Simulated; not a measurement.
## AlRu (Pm-3m): in-plane stress against strain, fitted and tested on a withheld row

System: AlRu (Pm-3m), 1 Al and 1 Ru in the cell. From the study “AlRu (Pm-3m) under biaxial strain in the (111) plane”.

Method: DFT LDA, scalar-relativistic, plane waves, PAW; PAW set soft_1. Settings shared by all rows: cutoff 420 eV. The runs are without spin polarisation, although the cell has an odd electron count. The PAW files were made for PBE; the program adapts parts of them to the functional of the run, but their partial waves stay those of PBE, an approximation that was not tested in this session. Only the zone centre was solved, so an instability at another wavevector cannot show here.

Stress is positive in compression; energies are extrapolated to zero smearing, and E0 is that at rest; the edges not held and the atoms are relaxed in each cell; all runs use 16×16×16 k points and Methfessel-Paxton smearing of 0.2 eV.

Results; the value marked ? is withheld:

| strain (%) | in-plane stress (GPa) |
| --- | --- |
| -4 | 20.51 |
| -3 | 15.07 |
| -2 | 9.81 |
| -1 | ? |
| 0 | 0.00 |
| 1 | -4.49 |
| 2 | -8.69 |
| 3 | -12.59 |
| 4 | -16.20 |

**Question.** What in-plane stress should the row at strain = -1 % hold? Fit a suitable law to the other rows.

**Law.** Hooke's law makes the stress proportional to the strain at first, and higher-order elasticity bends the line, so a cubic is fitted; stress is positive in compression. In symbols, σ = c0 + c1 x + c2 x² + c3 x³, x in %, with in-plane stress in GPa.

**Fit.** Least squares on 8 rows gives c0 = 0.016747, c1 = -4.638, c2 = 0.13425 and c3 = 0.0030834.

| strain (%) | computed | fit | computed − fit |
| --- | --- | --- | --- |
| -4 | 20.51 | 20.519 | -0.009 |
| -3 | 15.07 | 15.056 | 0.014 |
| -2 | 9.81 | 9.805 | 0.005 |
| 0 | 0.00 | 0.017 | -0.017 |
| 1 | -4.49 | -4.484 | -0.006 |
| 2 | -8.69 | -8.698 | 0.008 |
| 3 | -12.59 | -12.606 | 0.016 |
| 4 | -16.20 | -16.190 | -0.010 |

The slope at zero strain gives a biaxial modulus of −100 c1 = 464 GPa in the (111) plane.

**Prediction.** At strain = -1 % the law predicts 4.786 GPa. The computed value is 4.77 GPa, 0.016 below the prediction (0.3 % of it). The row lies between fitted rows, so this is an interpolation. The miss is 1.4 times the rms residual of the fit, 0.011.

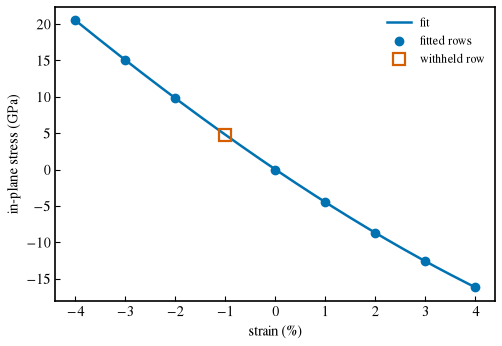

The rows, the fitted law and the withheld row.

Measured cost of this study's runs, whether or not they are used above (LDA, AlRu, 2 atoms, cutoff 420 eV), all on 4 threads of Arm Neoverse V2, shared host:

| run | k-mesh | runs | wall time |
| --- | --- | --- | --- |
| cell relaxation | 6×6×6 | 1 | 0.85 s |
| cell relaxation | 14×14×14 | 1 | 1.9 s |
| cell relaxation | 16×16×16 | 9 | 2.1 to 10 s each |
| DFPT phonons | 16×16×16 | 9 | 6.9 to 22 s each |

[Hosts, paths, dates, database ids (printed as entryN), source tags and the programs' standing remarks are cut or masked in the printed files.]
